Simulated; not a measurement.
# V_K (0) in a 40-atom cell of KZnF3 (Pm-3m), part 3 of 3

Wanted: the geometry of V_K at charge 0 in KZnF3 (Pm-3m), and the states that it brings. We take a cell of 40 host atoms with 1 K taken out.

Plane-wave PAW DFT, PBEsol; relaxation and single points of a defect supercell.

So far. Step 2 (Relaxing the atoms, PBEsol): After 60 cycles the residual stands at 0.87, against 0.57 at cycle 31 and a least value of 0.096. The cap of 60 cycles in the input ended the loop.

## (4) Single point

Level of this step: plane-wave PAW DFT, PBEsol; single point of a neutral defect supercell on the structure relaxed with PBEsol.

The relaxed structure is kept and the sampling changed to a 2×2×2 shifted mesh. This run also reports how far each state near the gap is spread, and the spin density at the nuclei.

The sampling is now a 2×2×2 shifted mesh.

File q0_M1.point/input.yaml:

```yaml
crystal:
  checkpoint: "../q0_M1.relax_smeared.run"
  host: checkpoint
basis:
  ecutwfc: 420
  xc_grid: 2
hamiltonian:
  xc: pbesol
kpoints:
  mp_grid: { grid: [2, 2, 2], shift: [0.5, 0.5, 0.5] }
magnetization:
  spin_polarized: true
  initial_magnetization: 1
  spin_locking: { lock_magnetization: hard }
scf:
  occupations: { method: fermi_dirac, width: 0.01 }
  max_iter: 60
output:
  forces: true
  eigenvalues: true
  charged_corrections:
    epsilon: 2.43
    static_epsilon: 9.94
    defect_position: [0.5, 0.5, 0.5]
  eigenstates: { localisation: true }
  populations: true
  efg: {}
checkpoint:
  read: "../q0_M1.relax_smeared.run"
  write: "../q0_M1.point.run"
  compress: false
  write_wavefunctions: false
  write_every: 100000
```

Command:

```console
dft run input.yaml --threads 2 --pin off --max-ram 3768MiB --backend cpu --events-out ev --progress --plain --runs-dir out
```

Numbers of over 12 decimals in the logs are rounded to 6 here.

Output:

```text
[...]
crystal.checkpoint: the structure is that of <dir>, a `relax` run, at its step 4: its result, under pbesol at a charge of 0 e; 39 atoms read, 0 with a starting moment; crystal.structure_sha256 for this input is
[...]
Crystal: 39 atoms, lattice volume = 532.195 Å³
Basis set: ecut = 420 eV, 10395 PW (Γ), exchange–correlation on 120×120×120 points (8 copies of the dense FFT grid, shifted against one another)
Bands: 203, of which v1, the nominal top of the filled ones, is band 164 counted from 1 (163 counted from 0)
Symmetry: 1 space group operations
[...]
k-points: 4 of 8 (time reversal used)
[...]
Stability of the state it starts from, as read at its close in the collinear treatment: not read negative (Ritz values of 1 − χ₀K, real part plus size of imaginary part, from 1.0 to 2.1, by its mixing steps under no symmetry); [...]
Starting moments: Σ|m| = 1 μB on 39 of 39 sites; this step starts from the density that it was given
[...]
SCF iter  15: F=-56099.441721 eV  HF=-56099.441721 eV  |F-HF|=5.67e-8  |Δ(HF+E_count)|=   3.05e-9  Δρ=3.45e-6 (↑7.34e-7 ↓3.45e-6)  dr2=8.09e-8  dr2_m=1.22e-8  M=1.000 μB ∫|m|=1.082 μB  ethr=3.06e-11  ⟨swp⟩=3.0  Hψ=3773  notcnv=0
SCF 1 converged in 15 iterations: F = -56099.441721 eV  dr2 = 8.09e-8
[...]
SCF converged after 15 iterations
[...]
Magnetization: 1.0000 μB (164.0000 up, 163.0000 down)
Absolute magnetization: 1.0830 μB (∫|ρ↑−ρ↓|, with the PAW one-centre terms)
[...]
Per-site moments (μB) at R_I (Å): [(-0.000292504, 1.174276), (0.049740, 0.828359), (0.027396, 0.844426), [... 36 left out ...]
Free energy (F): -56099.441721 eV
[...]
Internal energy: -56099.422698 eV  (E = F + TS)
E sigma→0 (E₀):  -56099.432210 eV
Entropy (-TS):   -0.019023 eV (-0.488 meV/atom)
Fermi energy:    2.967801 (↑ 5.440497, ↓ 2.967801) eV
[...]
--- Forces (eV/Å), atoms counted from 1 ---
  atom   1  K     -0.00226442    -0.00020978     0.00533626
  atom   2  Zn     0.01172976     0.01062091     0.01344785
  [... 7 atoms left out ...]
  atom  10  F     -0.01199793    -0.01481958    -0.00018643
  [... 3 atoms left out ...]
  atom  14  F     -0.01656838    -0.00186942    -0.01797800
  [... 4 atoms left out ...]
  atom  19  F     -0.01005725    -0.00078857     0.01394944
  atom  20  F     -0.01073689     0.01028638    -0.00751923
  [... 2 atoms left out ...]
  atom  23  F      0.00036413    -0.01684173    -0.01874366
  [... 6 atoms left out ...]
  atom  30  F      0.01625929    -0.01701840    -0.00069084
  [... 2 atoms left out ...]
  atom  33  F     -0.00258934     0.01285332    -0.01480646
  atom  34  F      0.01335486     0.00411575    -0.01033917
  [... 2 atoms left out ...]
  atom  37  F      0.00059672     0.00971420     0.01746226
  [... 1 atom left out ...]
  atom  39  F      0.00966020     0.01279486    -0.00277505
  max |Σ_I F_I| component: 2.61e-5 eV/Å
--- PAW observables at the nuclei: V_zz in 10²¹ V/m², potentials from the cell's mean, atoms counted from 1 ---
  [... 18 lines on atoms farther from the defect left out ...]
  atom  10  F  V_zz =   +12.570226   η = 0.0949   by run symmetry: allowed
            electrostatic potential = -736.381759 V   contact ρ = 3109.470986 e/Å³   contact ρ_s (e/Å³): all electrons +0.011370, valence +0.059874
  [... 6 lines on atoms farther from the defect left out ...]
  atom  14  F  V_zz =   +12.583637   η = 0.0957   by run symmetry: allowed
[...]
atom  19  F  V_zz =   +12.559403   η = 0.0948   by run symmetry: allowed
[...]
atom  20  F  V_zz =   +12.548793   η = 0.0938   by run symmetry: allowed
[...]
atom  23  F  V_zz =   +12.600052   η = 0.0957   by run symmetry: allowed
[...]
atom  30  F  V_zz =   +12.569832   η = 0.0959   by run symmetry: allowed
[...]
atom  33  F  V_zz =   +12.591664   η = 0.0957   by run symmetry: allowed
[...]
atom  34  F  V_zz =   +12.561748   η = 0.0951   by run symmetry: allowed
[...]
atom  37  F  V_zz =   +12.592340   η = 0.0958   by run symmetry: allowed
[...]
atom  39  F  V_zz =   +12.537150   η = 0.0945   by run symmetry: allowed
[...]
--- Band table (eV; the first three rows and the last of 8) ---
[...]
[... further k-points left out ...]
--- Löwdin populations: 39 sites ---
  site symbol       q [e]    m [muB]
     0      K      8.1985    -0.0006
     1     Zn     10.4079     0.0427
  [... 7 atoms left out ...]
     9      F      7.7011     0.0272
  [... 3 atoms left out ...]
    13      F      7.7010     0.0274
  [... 4 atoms left out ...]
    18      F      7.7012     0.0271
    19      F      7.7011     0.0271
  [... 2 atoms left out ...]
    22      F      7.7009     0.0276
  [... 6 atoms left out ...]
    29      F      7.7011     0.0272
  [... 2 atoms left out ...]
    32      F      7.7010     0.0274
    33      F      7.7011     0.0272
  [... 2 atoms left out ...]
    36      F      7.7010     0.0275
  [... 1 atom left out ...]
    38      F      7.7013     0.0269
  spilling = 0.004711 (of n_electrons = 327.000000)
```

It took 2.5 min on 2 threads of Arm Neoverse V2, shared host; peak memory 1.7 GiB.

Under PBEsol at a 2×2×2 shifted mesh the largest force component on this structure is 0.02 eV/Å.

From eigenstates.tsv, first k-point; energies on the run's zero. The participation number counts the atoms that a state is spread over, of 39; bands count from 0.

```tsv
spin	band	energy (eV)	occupation	participation	largest share on	share
down	158	2.184	1.00	24.4	Zn17	0.06
down	159	2.930	0.98	25.6	Zn22	0.05
down	160	2.931	0.98	25.6	Zn12	0.05
down	161	2.945	0.91	18.2	Zn22	0.07
down	162	2.965	0.57	21.1	Zn2	0.08
down	163	2.965	0.57	21.1	Zn36	0.08
down	164	8.014	0.00	30.1	Zn2	0.05
down	165	9.619	0.00	20.6	Zn12	0.09
down	166	9.622	0.00	21.1	Zn17	0.11
down	167	9.648	0.00	18.8	Zn2	0.13
down	168	10.733	0.00	20.0	Zn2	0.12
up	158	2.108	1.00	24.6	Zn17	0.06
up	159	2.836	1.00	27.6	Zn27	0.05
up	160	2.837	1.00	27.6	Zn12	0.05
up	161	2.852	1.00	18.3	Zn27	0.07
up	162	2.871	1.00	19.6	Zn36	0.08
up	163	2.871	1.00	19.5	Zn36	0.08
up	164	8.002	0.00	30.1	Zn2	0.05
up	165	9.595	0.00	20.4	Zn12	0.09
up	166	9.599	0.00	21.0	Zn17	0.12
up	167	9.625	0.00	18.7	Zn2	0.13
up	168	10.706	0.00	19.9	Zn2	0.12
```

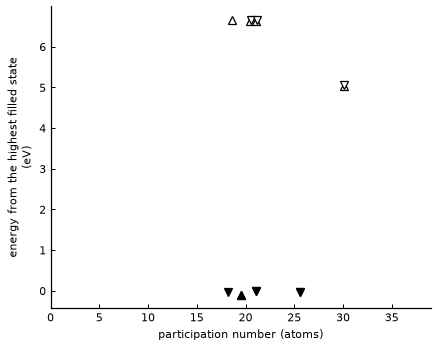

States next to the filling edge at the first k-point: energy against spread. Filled marks are occupied, open marks empty; triangles up and down are the spins.

Löwdin populations of the atoms near the centre, and their excess over far atoms of the same element, which can also hold differences between inequivalent host sites (the log counts sites from 0):

```tsv
atom	distance from the centre (Å)	electrons	excess
F33	2.94	7.701	0.001
F37	2.94	7.701	0.001
F14	2.94	7.701	0.001
F23	2.95	7.701	0.001
F20	2.95	7.701	0.001
F19	2.95	7.701	0.001
F34	2.95	7.701	0.001
F39	2.95	7.701	0.002
```

The largest moments in the atoms' spheres: Zn22 0.05, Zn2 0.05, Zn17 0.05, Zn12 0.05, Zn36 0.05, Zn32 0.05 μB.

Contact couplings A = (2/3) μ0 ge μB gN μN ρs / (2S h), for each element's most abundant magnetic isotope:

```tsv
atom	isotope	distance from the centre (Å)	contact spin density (e/Å³)	A (MHz)
Zn2	67Zn	3.47	-0.275	-11.4
Zn22	67Zn	3.48	-0.274	-11.4
Zn12	67Zn	3.47	-0.273	-11.3
Zn17	67Zn	3.47	-0.273	-11.3
Zn32	67Zn	3.47	-0.272	-11.3
Zn36	67Zn	3.47	-0.272	-11.3
Zn7	67Zn	3.48	-0.272	-11.3
Zn27	67Zn	3.48	-0.271	-11.3
F23	19F	2.95	0.0117	7.3
F37	19F	2.94	0.0116	7.2
```

From the caveats of place-levels on the PBEsol run of this state at a 2×2×2 shifted mesh, each cut to its opening words:

- charge 0 (1 μB): a band-filling correction moves a carrier to the host's band edge, which changes its energy by -0.290 eV
- charge 0 (1 μB): its alignment with the host at atomic sites is doubtful: the mean over the far sites moves by -0.1336 eV from their farther parts to their nearer, more than [...]

## (5) What came out

| Item | Value |
| --- | --- |
| charge | 0 |
| total moment | 1.00 μB, locked in the input |
| energy gained in the first finished relaxation of this state as set up | 0.38 eV, from the randomly displaced start |
| largest displacement from the ideal sites | 0.09 Å |
| atoms nearest to the centre | F 2.94, F 2.94, F 2.94, F 2.95, F 2.95, F 2.95, F 2.95, F 2.95, F 2.96, F 2.96, F 2.96, F 2.96 Å |
| states at the filling edge | filled in part |
| largest moment in an atom's sphere | 0.05 μB on Zn22; 7 others come within a tenth of that |

What this shows: At charge 0 the cell relaxes by 0.38 eV from its start (a figure that depends in part on that start) in its first finished relaxation; after the last one (PBEsol) atoms stand up to 0.09 Å from the ideal sites. place-levels (PBEsol) holds charge 0 at 1 μB, and puts (+1/0) at 0.00 eV (with band filling) and (0/−1) at 0.00 eV (with band filling) above the valence top, with a gap of 3.71 eV. The energy fell by 0.379 eV from the randomly displaced start; against the sites as typed, F20 ends farthest off, by 0.09 Å, once the mean shift is taken out. Under PBEsol at a 2×2×2 shifted mesh, some levels at the filling edge are filled in part, under a smearing of 0.01 eV. Under PBEsol at a 2×2×2 shifted mesh, the place-levels run that reads this state adds a band-filling term of -0.29 eV, which it does where it finds carriers beyond a band edge of the host. Under PBEsol the spin or a carrier reads as spread out; as far as it is, those hyperfine couplings shrink as the cell grows and aren't those of a centre alone. Fixed occupations did not converge here, and a width of 0.01 eV did. What this leaves open: the images are only 8.1 Å apart; PBEsol makes the gap too small and tends to spread out bound carriers.

[Logs are printed without paths, hosts, clocks, repeated set-up lines and the standing remarks that a program may print on its own settings, such as how far it seeks lower states.]

[Hosts, paths, dates, database ids (printed as entryN), source tags and the programs' standing remarks are cut or masked in the printed files.]

[A defect's name tells the site on which it was built; relaxed atoms can leave that site.]

[For some hosts the program warned that the k-mesh of the response run may be too coarse for force constants and the static dielectric constant; such warnings are not shown here.]
